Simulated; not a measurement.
## Single-point calculation, with input and output: AlB₂H₅O

The run: single-point calculation of AlB₂H₅O. Method and program: RKS r2SCAN-D4/def2-TZVPP.

The geometry comes from this level: PBE0-D4/def2-TZVP.

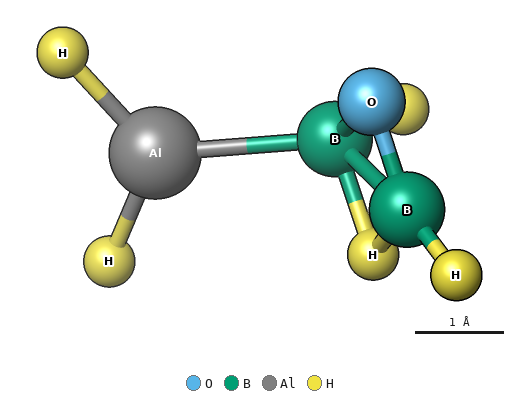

*The structure as given in the input (ball-and-stick view, seen at a tilt). Sticks mark near contacts.*

Input file
```yaml
crystal:
  periodic: [false, false, false]
  atoms:
    - {symbol: O, position_ang: [-0.675379, 0.929274, -0.797691]}
    - {symbol: B, position_ang: [0.515233, 1.430885, -0.685999]}
    - {symbol: B, position_ang: [0.159719, -0.322986, -0.523491]}
    - {symbol: Al, position_ang: [-0.046371, -1.461524, 1.271883]}
    - {symbol: H, position_ang: [1.334157, 0.435697, -0.362511]}
    - {symbol: H, position_ang: [1.018313, 2.501986, -0.759926]}
    - {symbol: H, position_ang: [0.444891, -0.931299, -1.527695]}
    - {symbol: H, position_ang: [1.232628, -1.998973, 2.062503]}
    - {symbol: H, position_ang: [-1.473612, -1.890559, 1.837658]}
basis:
  gaussian: {orbitals: def2-TZVPP}
hamiltonian: {xc: r2scan, dispersion: d4}
```

Command:
```bash
dft run in.yaml --threads 2 --pin off --events-out ev --progress --plain --max-ram 4352MiB
```

What the program printed
```
Functional definition: r2SCAN
  name "r2SCAN"
  cite "Furness, Kaplan, Ning, Perdew & Sun, J. Phys. Chem. Lett. 11, 8208 (2020) doi:10.1021/acs.jpclett.0c02405"
  cite "Furness, Kaplan, Ning, Perdew & Sun, J. Phys. Chem. Lett. 11, 9248 (2020) doi:10.1021/acs.jpclett.0c03077"
  parent r2scan
  parameter k0 = 0.174
  parameter k1 = 0.065
  parameter a1 = 4.9479
  exchange = r2scan_x(k0 = k0, k1 = k1, a1 = a1)
  correlation = r2scan_c
1053 factors; their error is unknown
mean field evaluation 1: about -10070.9355 eV, gradient 5.2e1 eV
mean field evaluation 2: about -10049.6106 eV, gradient 1.1e2 eV
mean field evaluation 4: about -10076.4983 eV, gradient 5.5e0 eV
mean field evaluation 8: about -10076.5689 eV, gradient 4.4e-1 eV
mean field evaluation 16: about -10076.5691 eV, gradient 4.4e-5 eV
mean field -10076.56912398 eV, -370.3070851624 hartree, gradient 4.4e-5 eV, S^2 0.000000; 0 other end points of the search recorded, 0 dependent functions left out
reference -10076.56914014 eV, -370.3070857564 hartree; 18, 18 occupied and 187, 187 virtual orbitals, 1053 factors
Total energy: -10076.60358445 eV, -370.3083515612 hartree
```

Summary

```csv
quantity,value
outcome,converged
total energy,−10076.6036 eV
mean-field energy,−10076.5691 eV
dispersion energy,−0.0344 eV
SCF solution under orbital rotations,stable
hardware,"2 threads of Arm Neoverse V1, 23 GiB of memory available, shared host"
wall time,4.2 s (CPU time 7.9 s)
peak memory,0.23 GiB
```
